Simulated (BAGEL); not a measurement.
# SO2F2 (sulfuryl fluoride): HF/3-21G (density fitting with qzvpp-jkfit)

What is the vertical singlet–triplet gap of SO2F2 (sulfuryl fluoride) at HF/3-21G (density fitting with qzvpp-jkfit)? 

The results are computed with BAGEL 1.2.2.

14 further runs of the same task are left out: 2 that didn't finish, 12 set aside as unsound or not needed.

**The experiment to reproduce.**

From NIST CCCBDB, for the gas: dipole moment 1.12 D.

The runs below are set against these values where they give the same quantity.

## 1. The system as given

SO2F2 has 5 atoms, charge 0, and is taken as a singlet. As SMILES, `O=S(=O)(F)F`. The coordinates come from a PBE0-D4/def2-TZVP relaxation.

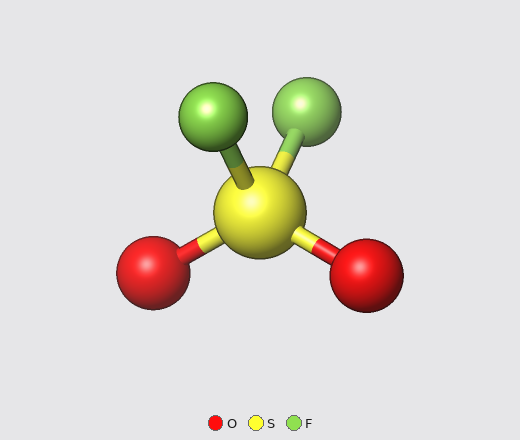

The structure, seen from a chosen angle (oxygen red, sulfur yellow, fluorine green).

## 2. The energy at HF/3-21G (density fitting with qzvpp-jkfit)

Contents of input.json:

```json
{ "bagel": [

{
  "title": "molecule",
  "basis": "3-21g",
  "df_basis": "qzvpp-jkfit",
  "angstrom": "true",
  "geometry": [
    { "atom": "O", "xyz": [      -0.388200,      -0.151100,       1.421700 ] },
    { "atom": "S", "xyz": [       0.070900,      -0.096900,       0.095900 ] },
    { "atom": "O", "xyz": [       1.129600,      -0.862200,      -0.418700 ] },
    { "atom": "F", "xyz": [      -1.140900,      -0.267600,      -0.837400 ] },
    { "atom": "F", "xyz": [       0.328600,       1.377800,      -0.261400 ] }
  ]
},

{
  "title": "hf"
},

{
  "title": "print",
  "file": "orbitals.molden",
  "orbitals": "true"
}

]}
```

Command:

```
BAGEL_NUM_THREADS=1 BAGEL input.json > input.out
```

Standard output:

```text
* using 1 threads per process

  ===============================================================
  ===============================================================

  *** Geometry ***

  { "atom" : "O", "xyz" : [     -0.733592,     -0.285538,      2.686624 ] },
  { "atom" : "S", "xyz" : [      0.133982,     -0.183114,      0.181225 ] },
  { "atom" : "O", "xyz" : [      2.134635,     -1.629322,     -0.791228 ] },
  { "atom" : "F", "xyz" : [     -2.155989,     -0.505691,     -1.582457 ] },
  { "atom" : "F", "xyz" : [      0.620964,      2.603665,     -0.493974 ] },

  Number of auxiliary basis functions:      436

  Since a DF basis is specified, we compute 2- and 3-index integrals:
    o Being stored without compression. Storage requirement is 0.008 GB

  Number of basis functions:       49
  Number of electrons      :       50

    * METHOD: MOLECULE                             0.17

  *** RHF ***

  === Nuclear Repulsion ===
   291.8360811508

      * DIIS with orbital gradients will be used.

  === RHF iteration (3-21g) ===
      0       -741.62526238          0.03591899           0.04
      1       -741.85404652          0.02128679           0.04
      2       -741.94710214          0.00194184           0.04
      3       -741.94810906          0.00078784           0.04
      4       -741.94837574          0.00017248           0.04
      5       -741.94839339          0.00003139           0.04
      6       -741.94839399          0.00000885           0.04
      7       -741.94839403          0.00000289           0.04
      8       -741.94839404          0.00000119           0.04
      9       -741.94839404          0.00000028           0.04
     10       -741.94839404          0.00000007           0.04
     11       -741.94839404          0.00000003           0.04
     12       -741.94839404          0.00000001           0.04
     13       -741.94839404          0.00000000           0.04
    * SCF iteration converged.

    * Permanent dipole moment:
           (    0.192222,    -0.262682,     0.260201) a.u.

    * METHOD: HF                                   0.67

    * METHOD: PRINT                                0.01

  ===============================================================
```

Run time: 1.1 s. Hardware: 1 thread of Intel Xeon Platinum 8259CL at 2.50GHz (Skylake/Cascade Lake), shared host.

## 3. The triplet

Contents of input.json:

```json
{ "bagel" : [

{
  "title" : "molecule",
  "basis" : "3-21g",
  "df_basis" : "qzvpp-jkfit",
  "angstrom" : true,
  "geometry" : [
    { "atom" : "O", "xyz" : [   -0.388200,   -0.151100,    1.421700 ] },
    { "atom" : "S", "xyz" : [    0.070900,   -0.096900,    0.095900 ] },
    { "atom" : "O", "xyz" : [    1.129600,   -0.862200,   -0.418700 ] },
    { "atom" : "F", "xyz" : [   -1.140900,   -0.267600,   -0.837400 ] },
    { "atom" : "F", "xyz" : [    0.328600,    1.377800,   -0.261400 ] }
  ]
},
{
  "title" : "uhf",
  "nopen" : 2
},
{
  "title" : "print",
  "file" : "orbitals.molden",
  "orbitals" : true
}

]}
```

Command:

```
BAGEL_NUM_THREADS=1 BAGEL input.json > input.out
```

Standard output:

```text
* using 1 threads per process

  ===============================================================
  ===============================================================

  *** Geometry ***

  { "atom" : "O", "xyz" : [     -0.733592,     -0.285538,      2.686624 ] },
  { "atom" : "S", "xyz" : [      0.133982,     -0.183114,      0.181225 ] },
  { "atom" : "O", "xyz" : [      2.134635,     -1.629322,     -0.791228 ] },
  { "atom" : "F", "xyz" : [     -2.155989,     -0.505691,     -1.582457 ] },
  { "atom" : "F", "xyz" : [      0.620964,      2.603665,     -0.493974 ] },

  Number of auxiliary basis functions:      436

  Since a DF basis is specified, we compute 2- and 3-index integrals:
    o Being stored without compression. Storage requirement is 0.008 GB

  Number of basis functions:       49
  Number of electrons      :       50

    * METHOD: MOLECULE                             0.18

  *** Open-shell HF ***

  === Nuclear Repulsion ===
   291.8360811508

      * DIIS with orbital gradients will be used.

  === UHF iteration (3-21g) ===
      0       -741.38248233          0.05712714           0.10
      1       -741.57489679          0.03161787           0.10
      2       -741.61860021          0.01645280           0.10
      3       -741.63348617          0.00174996           0.11
      4       -741.63553186          0.00107787           0.10
      5       -741.63626285          0.00057534           0.09
      6       -741.63650056          0.00034782           0.08
      7       -741.63662124          0.00017416           0.08
      8       -741.63666068          0.00011369           0.09
      9       -741.63667907          0.00008964           0.09
     10       -741.63669448          0.00007484           0.08
     11       -741.63671108          0.00006181           0.08
     12       -741.63672942          0.00005349           0.08
     13       -741.63674920          0.00003118           0.08
     14       -741.63675212          0.00003046           0.09
     15       -741.63675320          0.00003129           0.09
[... 72 lines of this table left out ...]
     88       -741.63675191          0.00000003           0.08
     89       -741.63675191          0.00000003           0.08
     90       -741.63675191          0.00000002           0.09
     91       -741.63675191          0.00000002           0.08
     92       -741.63675191          0.00000002           0.09
     93       -741.63675191          0.00000002           0.09
     94       -741.63675191          0.00000002           0.09
     95       -741.63675191          0.00000001           0.08
    * SCF iteration converged.

    * S^2 (UHF) is 2.0858

    * Permanent dipole moment:
           (   -0.129633,     0.176427,    -0.174725) a.u.

    * METHOD: UHF                                  8.24

    * METHOD: PRINT                                0.01

  ===============================================================
```

It took 8.7 s on 1 thread of Intel Xeon Platinum 8259CL at 2.50GHz (Skylake/Cascade Lake), shared host.

## 4. What came out

At HF/3-21G (density fitting with qzvpp-jkfit):

```
                                        quantity          value
                           singlet: total energy  -741.94839 Eh
                          singlet: dipole moment         1.06 D
                            singlet: HOMO energy      -15.04 eV
                            singlet: LUMO energy        4.67 eV
                          singlet: HOMO–LUMO gap       19.71 eV
                           triplet: total energy  -741.63675 Eh
                          triplet: dipole moment         0.71 D
                                   triplet: ⟨S²⟩          2.086
vertical energy of the triplet above the singlet       8.480 eV
```

At this shape the triplet lies 8.48 eV (196 kcal/mol) above the singlet. At HF/3-21G: Experiment gives 1.12 D for the dipole moment (NIST CCCBDB), so the computed value is 0.06 D (5 %) too low.
